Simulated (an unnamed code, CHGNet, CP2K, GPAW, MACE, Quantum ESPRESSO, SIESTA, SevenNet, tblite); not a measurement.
**Running Pnnm (COD entry) AlH3, size series (24 atoms) with SIESTA**

Wanted: SIESTA inputs and outputs for Pnnm (COD entry) AlH3, size series (24 atoms), checked against a plane-wave reference.

Main program and level: SIESTA 5.4.2; the method is named at each step.

**1. Set-up**

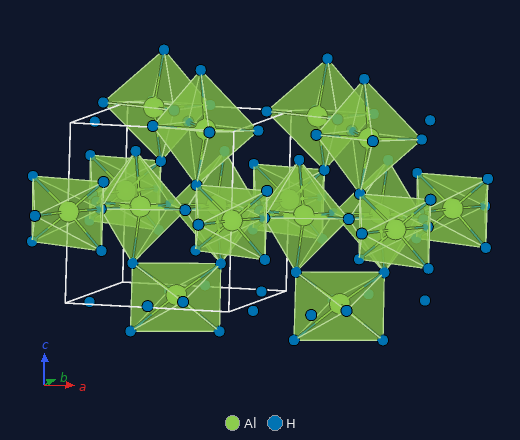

Start, viewed slightly off an axis; aluminium green, hydrogen blue. 2×1×1 cells are drawn. Bonds to atoms that aren't drawn are left out. Some periodic images of atoms are drawn too.

The yardstick, on the same geometry:

- method: Kohn-Sham DFT, PBE, PAW, plane waves (unnamed code); cutoff 420 eV, Γ point, fermi-dirac smearing of 0.05 eV; PAW set soft_2
- r.m.s. force component: 0.697 eV/Å
- longest force: 2.868 eV/Å
- pressure: 0.3004 GPa
- gap (highest filled to lowest empty level): 3.676 eV
- SCF cycles: 6
- time: 0.87 s on 8 threads of Arm Neoverse V2, shared host
- CPU time: 2.2 s

**2. PBE, DZP, shift 0.01 Ry, mesh 300 Ry**

Method: Kohn-Sham DFT, PBE, PseudoDojo 0.4.1 norm-conserving pseudopotentials (converted to PSML), numerical atomic orbitals (DZP), diagonalisation.

The .psml files are PseudoDojo norm-conserving potentials that we converted to this format, checked against plane waves on the same files for H, C, O, Si, Ge and Ca alone.

input.fdf reads:

```
SystemLabel cell
NumberOfAtoms 24
NumberOfSpecies 2
%block ChemicalSpeciesLabel
  1 13 Al
  2 1 H
%endblock ChemicalSpeciesLabel
LatticeConstant 1.0 Ang
%block LatticeVectors
  5.38060 0.00000 0.00000
  0.00000 7.35550 0.00000
  0.00000 0.00000 5.77510
%endblock LatticeVectors
PAO.BasisSize DZP
PAO.EnergyShift 0.01 Ry
XC.Functional GGA
XC.Authors PBE
MeshCutoff 300 Ry
%block kgrid_Monkhorst_Pack
  1 0 0 0.0
  0 1 0 0.0
  0 0 1 0.0
%endblock kgrid_Monkhorst_Pack
SolutionMethod diagon
OccupationFunction FD
ElectronicTemperature 580 K
SCF.Mixer.Method Pulay
SCF.Mixer.Weight 0.15
SCF.Mixer.History 8
SCF.Mix Hamiltonian
MaxSCFIterations 300
SCF.DM.Tolerance 1e-04
SCF.H.Tolerance 1.0e-3 eV
WriteForces T
Write.HirshfeldPop T
Write.VoronoiPop T
Write.DM F
Write.H F
XML.Write F
AtomicCoordinatesFormat Fractional
%block AtomicCoordinatesAndAtomicSpecies
  0.00569 0.99489 0.50800 1
  0.50171 0.50667 0.01047 1
  0.79400 0.09167 0.99180 1
  0.19264 0.90584 0.98875 1
  0.70472 0.58280 0.51063 1
  0.29282 0.42897 0.50006 1
  0.99988 0.49979 0.50379 2
  0.50363 0.00103 0.00718 2
  0.76011 0.07593 0.32101 2
  0.23839 0.92382 0.30964 2
  0.74316 0.57601 0.18912 2
  0.25688 0.42325 0.18480 2
  0.24000 0.92172 0.69273 2
  0.75530 0.07288 0.68345 2
  0.25641 0.42374 0.80676 2
  0.74666 0.57743 0.81264 2
  0.10158 0.13464 0.99527 2
  0.89254 0.87705 0.00556 2
  0.40573 0.62762 0.49518 2
  0.58658 0.37465 0.50066 2
  0.62338 0.27666 0.00462 2
  0.38028 0.72319 0.00359 2
  0.87890 0.76949 0.50449 2
  0.12122 0.22797 0.50049 2
%endblock AtomicCoordinatesAndAtomicSpecies
```

Started as:

```bash
> OMP_NUM_THREADS=1 siesta < input.fdf > output.txt
```

The program printed:

```text
Version         : 5.4.2
reinit: System Name:
reinit: System Label: cell
initatom: Reading input for the pseudopotentials and atomic orbitals ----------
Species number:   1 Atomic number:   13 Label: Al
Species number:   2 Atomic number:    1 Label: H
Ground state valence configuration (from tables):   3s02  3p01  3d00  4f00
Ground state valence configuration (from tables):   1s01  2p00  3d00  4f00
---- Processing specs for species: Al
GGA--PBE XC_GGA_X_PBE--XC_GGA_C_PBE pb
---- Processing specs for species: H
GGA--PBE XC_GGA_X_PBE--XC_GGA_C_PBE pb
Al pseudopotential only contains V_ls up to l=2 -- lmxkb reset.
H pseudopotential only contains V_ls up to l=1 -- lmxkb reset.
Using PAO.SplitTailNorm
%block ChemicalSpeciesLabel
    1   13 Al                      # Species index, atomic number, species label
    2    1 H                       # Species index, atomic number, species label
%endblock ChemicalSpeciesLabel
%block PAO.Basis                 # Define Basis set
Al                    2                    # Species label, number of l-shells
 n=3   0   2                         # n, l, Nzeta
   6.130      4.449
   1.000      1.000
 n=3   1   2 P   1                   # n, l, Nzeta, Polarization, NzetaPol
   7.969      5.883
   1.000      1.000
H                     1                    # Species label, number of l-shells
 n=1   0   2 P   1                   # n, l, Nzeta, Polarization, NzetaPol
   5.233      3.529
   1.000      1.000
%endblock PAO.Basis
coor:   Atomic-coordinates input format  =     Fractional
siesta: System type = bulk
initatomlists: Number of atoms, orbitals, and projectors:     24   168   198
siesta: ******************** Simulation parameters ****************************
Total number of electrons:    36.000000
Total ionic charge:    36.000000
 Kpoints in:            1 . Kpoints trimmed:            1
siesta: k-grid: Number of k-points = 1
siesta: k-points from Monkhorst-Pack grid
siesta: k-cutoff (effective) =     2.690 Ang
siesta: k-point supercell and displacements
siesta: k-grid:     1     0     0      0.000
siesta: k-grid:     0     1     0      0.000
siesta: k-grid:     0     0     1      0.000
                     ====================================
                        Single-point calculation
                     ====================================
outcell: Unit cell vectors (Ang):
        5.380600    0.000000    0.000000
        0.000000    7.355500    0.000000
        0.000000    0.000000    5.775100
outcell: Cell vector modules (Ang)   :    5.380600    7.355500    5.775100
outcell: Cell angles (23,13,12) (deg):     90.0000     90.0000     90.0000
outcell: Cell volume (Ang**3)        :    228.5612
Gamma-point calculation with interaction between periodic images
Gamma-point calculation with interaction between periodic images
Some features might not work optimally:
Some features might not work optimally:
e.g. DM initialization from atomic data
e.g. DM initialization from atomic data
new_DM -- step:     1
Initializing Density Matrix...
Attempting to read DM from file... Failed...
DM filled with atomic data:
InitMesh: MESH = 60 x 80 x 64 = 307200
InitMesh: Mesh cutoff (required, used) =   300.000   326.932 Ry
stepf: Fermi-Dirac step function
        iscf     Eharris(eV)        E_KS(eV)     FreeEng(eV)     dDmax    Ef(eV) dHmax(eV)
   scf:    1     -672.002347     -660.293083     -660.293083  1.920945 -5.351919  2.639002
   scf:    2     -661.328376     -660.823413     -660.823413  0.015071 -5.271752  1.952322
   scf:    3     -662.146764     -661.596060     -661.596060  0.046456 -5.018426  0.611398
   scf:    4     -661.652191     -661.635457     -661.635457  0.014740 -4.866278  0.183828
   scf:    5     -661.637441     -661.638088     -661.638088  0.004099 -4.878237  0.073830
   scf:    6     -661.640770     -661.639698     -661.639698  0.003786 -4.864642  0.019666
   scf:    7     -661.639893     -661.639811     -661.639811  0.000928 -4.863546  0.004921
   scf:    8     -661.639783     -661.639800     -661.639800  0.000235 -4.863375  0.008993
   scf:    9     -661.639825     -661.639817     -661.639817  0.000325 -4.862698  0.000634
   scf:   10     -661.639817     -661.639817     -661.639817  0.000051 -4.862754  0.000242
SCF Convergence by DM+H criterion
max |DM_out - DM_in|         :     0.0000506288
max |H_out - H_in|      (eV) :     0.0002418025
SCF cycle converged after 10 iterations
Using DM_out to compute the final energy and forces
siesta: E_KS(eV) =             -661.6398
siesta: E_KS - E_eggbox =      -661.6398
siesta: Atomic forces (eV/Ang):
     1   -0.447184    0.628127   -0.799356
     2   -0.139449   -0.621765   -0.430976
     3   -1.303988    0.439826    0.530610
     4    2.160847    0.464075    0.847333
     5    1.854239    0.609948   -0.245338
     6   -2.198443   -2.171233    0.034997
     7   -0.258125    0.092018   -0.036812
     8   -0.498729   -0.268607   -0.092989
     9    0.740128   -0.097304   -0.739961
    10   -0.614293   -0.080258   -0.604765
    11   -0.564473    0.040786    0.648061
    12    0.653471    0.135544    0.538497
[...]
20    0.823275   -1.007106   -0.015516
    21    0.495682    0.557619   -0.054701
    22   -0.766490    0.063141   -0.055031
    23   -0.602927    0.428412    0.003307
    24    0.817282   -0.195782    0.036790
----------------------------------------
   Tot    0.000809   -0.001359   -0.001183
----------------------------------------
   Max    2.198443
   Res    0.728415    sqrt( Sum f_i^2 / 3N )
----------------------------------------
   Max    2.198443    constrained
Stress tensor Voigt[x,y,z,yz,xz,xy] (kbar):      -61.95      -47.74       56.08        1.30        1.50        8.21
(Free)E + p*V (eV/cell)     -659.0904
Target enthalpy (eV/cell)     -661.6398
siesta: Program's energy decomposition (eV):
siesta: Ebs     =      -370.544989
siesta: Eions   =      1422.423816
siesta: Ena     =       694.033317
siesta: Ekin    =       415.861526
siesta: Enl     =        11.376981
siesta: DEna    =       -17.230851
siesta: DUscf   =         6.717926
siesta: Ex      =      -314.500993
siesta: Ec      =       -35.473908
siesta: Exc     =      -349.974901
siesta: Eharris =      -661.639817
siesta: Etot    =      -661.639817
siesta: FreeEng =      -661.639817
siesta: Final energy (eV):
siesta:  Band Struct. =    -370.544989
siesta:       Kinetic =     415.861526
siesta:       Hartree =     103.270956
siesta:         Exch. =    -314.500993
siesta:         Corr. =     -35.473908
siesta:   Exch.-corr. =    -349.974901
siesta:  Ion-electron =    -592.576362
siesta:       Ion-ion =    -238.221037
siesta:         Total =    -661.639817
siesta:         Fermi =      -4.862754
siesta: Stress tensor (static) (eV/Ang**3):
siesta:    -0.038665    0.005122    0.000934
siesta:     0.005122   -0.029797    0.000810
siesta:     0.000934    0.000810    0.034999
siesta: Cell volume =        228.561152 Ang**3
siesta: Pressure (static):
siesta:                Solid            Molecule  Units
siesta:           0.00012148          0.00004609  Ry/Bohr**3
siesta:           0.01115424          0.00423150  eV/Ang**3
siesta:          17.87105902          6.77960757  kBar
    Orbital volume contribution        =          11.742150 eV
    (Free)E + p_basis*V_orbitals       =        -649.897668 eV
    (Free)Eharris+ p_basis*V_orbitals  =        -649.897668 eV
Hirshfeld Atomic Populations:
Atom #   charge [q] valence [e]  Species
     1     0.322434    2.677566  Al
     2     0.334524    2.665476  Al
     3     0.262428    2.737572  Al
     4     0.298794    2.701206  Al
     5     0.282622    2.717378  Al
     6     0.257626    2.742374  Al
     7    -0.098720    1.098720  H
     8    -0.104133    1.104133  H
     9    -0.100015    1.100015  H
    10    -0.097144    1.097144  H
    11    -0.090640    1.090640  H
    12    -0.088345    1.088345  H
    13    -0.084638    1.084638  H
    14    -0.087664    1.087664  H
    15    -0.094737    1.094737  H
    16    -0.089618    1.089618  H
    17    -0.084091    1.084091  H
    18    -0.088048    1.088048  H
[...]
--------------------
 Total     0.000003
Voronoi Atomic Populations:
Atom #   charge [q] valence [e]  Species
     1     0.334480    2.665520  Al
     2     0.339002    2.660998  Al
     3     0.292509    2.707491  Al
     4     0.314311    2.685689  Al
     5     0.295069    2.704931  Al
     6     0.280786    2.719214  Al
[...]
20    -0.084295    1.084295  H
    21    -0.109787    1.109787  H
    22    -0.102527    1.102527  H
    23    -0.111116    1.111116  H
    24    -0.125457    1.125457  H
--------------------
 Total     0.000003
```

Banners, paths, timers and routine set-up lines are dropped from the logs unmarked, and long logs keep their key lines alone; longer cuts are marked.

Compared with the plane-wave run:

- r.m.s. force component: 0.7284 eV/Å
- r.m.s. difference of force components: 60.16 meV/Å
- longest difference of force vectors: 222.8 meV/Å
- force difference over r.m.s. force: 8.631 %
- slope of forces against the reference's: 1.042
- correlation of force components: 0.9974
- gap (highest filled to lowest empty level): 3.631 eV
- gap difference: -0.0447 eV
- pressure: 1.787 GPa
- pressure difference: 1.487 GPa

Length of the force difference by element (eV/Å):

```
element  atoms   mean  most
     Al      6   0.12  0.22
      H     18  0.073  0.18
```

Levels nearest the highest filled one (eV from it): -3.56, -3.41, -2.79, -2.59, -2.57, -2.48, -1.71, -1.29, -0.96, -0.74, -0.46, 0.00, 3.63, 3.74, 4.27, 5.01, 5.31, 5.50, 6.45, 6.55, 6.79, 7.67, 8.09, 8.54.

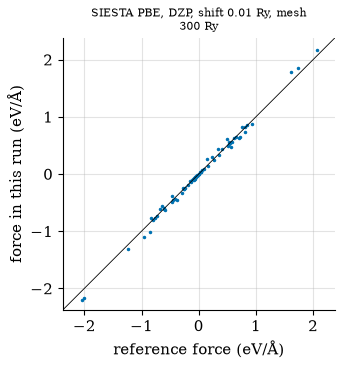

Force components against those of the reference; the line marks equality.

Local excerpt of 9 atoms (numbers count through the whole input) about Al2, whose charge lies farthest from its element's mean; x, y, z are measured from there.

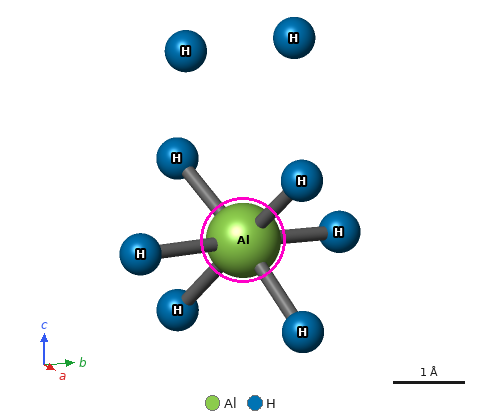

The atoms of the table, within 3.0 Å (arrows a, b, c point along x, y, z); some may hide others; the central atom is ringed.

| atom | x | y | z | distance (Å) | bonds | Hirshfeld charge (e) | Fx | Fy | Fz (eV/Å) |
| --- | --- | --- | --- | --- | --- | --- | --- | --- | --- |
| Al2 | 0.00 | 0.00 | 0.00 | 0.00 | 6 | 0.33 | -0.14 | -0.62 | -0.43 |
| H22 | -0.65 | 1.59 | -0.04 | 1.72 | 2 | -0.11 | -0.77 | 0.06 | -0.06 |
| H11 | 1.30 | 0.51 | 1.03 | 1.74 | 2 | -0.09 | -0.56 | 0.04 | 0.65 |
| H12 | -1.32 | -0.61 | 1.01 | 1.77 | 2 | -0.09 | 0.65 | 0.14 | 0.54 |
| H21 | 0.65 | -1.69 | -0.03 | 1.81 | 2 | -0.12 | 0.50 | 0.56 | -0.05 |
| H16 | 1.32 | 0.52 | -1.14 | 1.82 | 2 | -0.09 | -0.77 | -0.08 | -0.24 |
| H15 | -1.32 | -0.61 | -1.18 | 1.87 | 2 | -0.09 | 0.88 | 0.25 | -0.13 |
| H19 | -0.52 | 0.89 | 2.80 | 2.98 | 2 | -0.09 | -0.33 | 1.78 | 0.00 |
| H20 | 0.46 | -0.97 | 2.83 | 3.03 | 2 | -0.09 | 0.82 | -1.01 | -0.02 |

Forces lie 8.6 % from the reference's.

**3. PBE, SZP, shift 0.01 Ry, mesh 300 Ry**

Method: Kohn-Sham DFT, PBE, PseudoDojo 0.4.1 norm-conserving pseudopotentials (converted to PSML), numerical atomic orbitals (SZP), diagonalisation.

input.fdf, as its differences from that of step 2:

```diff
@@ -13,3 +13,3 @@
 %endblock LatticeVectors
-PAO.BasisSize DZP
+PAO.BasisSize SZP
 PAO.EnergyShift 0.01 Ry
```

The program printed:

```text
Version         : 5.4.2
reinit: System Name:
reinit: System Label: cell
initatom: Reading input for the pseudopotentials and atomic orbitals ----------
Species number:   1 Atomic number:   13 Label: Al
Species number:   2 Atomic number:    1 Label: H
Ground state valence configuration (from tables):   3s02  3p01  3d00  4f00
Ground state valence configuration (from tables):   1s01  2p00  3d00  4f00
---- Processing specs for species: Al
GGA--PBE XC_GGA_X_PBE--XC_GGA_C_PBE pb
---- Processing specs for species: H
GGA--PBE XC_GGA_X_PBE--XC_GGA_C_PBE pb
Al pseudopotential only contains V_ls up to l=2 -- lmxkb reset.
H pseudopotential only contains V_ls up to l=1 -- lmxkb reset.
Using PAO.SplitTailNorm
%block ChemicalSpeciesLabel
[... lines left out ...]
Total number of electrons:    36.000000
[... lines left out ...]
stepf: Fermi-Dirac step function
        iscf     Eharris(eV)        E_KS(eV)     FreeEng(eV)     dDmax    Ef(eV) dHmax(eV)
[... lines left out ...]
SCF Convergence by DM+H criterion
[... lines left out ...]
SCF cycle converged after 10 iterations
[... lines left out ...]
   Max    2.632934
[... lines left out ...]
   Max    2.632934    constrained
Stress tensor Voigt[x,y,z,yz,xz,xy] (kbar):     -100.49      -60.40       51.68        1.96        1.46        8.04
[... lines left out ...]
siesta: DEna    =         0.279515
siesta: DUscf   =         5.966884
siesta: Ex      =      -307.122109
siesta: Ec      =       -35.872874
siesta: Exc     =      -342.994983
siesta: Eharris =      -654.926377
siesta: Etot    =      -654.926377
siesta: FreeEng =      -654.926377
siesta: Final energy (eV):
siesta:  Band Struct. =    -374.827980
siesta:       Kinetic =     393.912442
siesta:       Hartree =      90.756480
siesta:         Exch. =    -307.122109
siesta:         Corr. =     -35.872874
siesta:   Exch.-corr. =    -342.994983
siesta:  Ion-electron =    -558.379278
siesta:       Ion-ion =    -238.221037
siesta:         Total =    -654.926377
siesta:         Fermi =      -5.627804
siesta: Stress tensor (static) (eV/Ang**3):
siesta:    -0.062722    0.005018    0.000913
siesta:     0.005018   -0.037700    0.001225
siesta:     0.000913    0.001225    0.032259
siesta: Cell volume =        228.561152 Ang**3
siesta: Pressure (static):
siesta:                Solid            Molecule  Units
siesta:           0.00024746          0.00024880  Ry/Bohr**3
siesta:           0.02272096          0.02284337  eV/Ang**3
siesta:          36.40298489         36.59910589  kBar
    Orbital volume contribution        =           9.773152 eV
    (Free)E + p_basis*V_orbitals       =        -645.153224 eV
    (Free)Eharris+ p_basis*V_orbitals  =        -645.153224 eV
Hirshfeld Atomic Populations:
Atom #   charge [q] valence [e]  Species
     1     0.317209    2.682791  Al
     2     0.328462    2.671538  Al
     3     0.253307    2.746693  Al
[...]
7    -0.095144    1.095144  H
     8    -0.103256    1.103256  H
     9    -0.100012    1.100012  H
[...]
--------------------
 Total    -0.000009
Voronoi Atomic Populations:
Atom #   charge [q] valence [e]  Species
[...]
5     0.355474    2.644526  Al
     6     0.340264    2.659736  Al
[...]
23    -0.139869    1.139869  H
    24    -0.156633    1.156633  H
--------------------
 Total    -0.000009
```

Numbers from this run, and their distance from the reference:

- r.m.s. force component: 0.8272 eV/Å
- r.m.s. difference of force components: 271.5 meV/Å
- longest difference of force vectors: 833.8 meV/Å
- force difference over r.m.s. force: 38.96 %
- slope of forces against the reference's: 1.128
- correlation of force components: 0.9508
- gap (highest filled to lowest empty level): 3.501 eV
- gap difference: -0.1751 eV
- pressure: 3.64 GPa
- pressure difference: 3.34 GPa

This is a coarse setting, run to see what it loses.

Against the first run (8.6 %), the force difference from the reference is 39 %, with 126 basis functions against 168: the smaller basis costs accuracy.

[end of part 1 of 2]

[Also dropped from logs without a mark: logging warnings of Python, and SIESTA's first energy breakdown and zero terms.]

[Logs are printed without paths, hosts, clocks, repeated set-up lines and the standing remarks that a program may print on its own settings, such as how far it seeks lower states.]

[Hosts, paths, dates, database ids (printed as entryN), source tags and the programs' standing remarks are cut or masked in the printed files.]

[This study's Quantum ESPRESSO runs used version 7.5.]
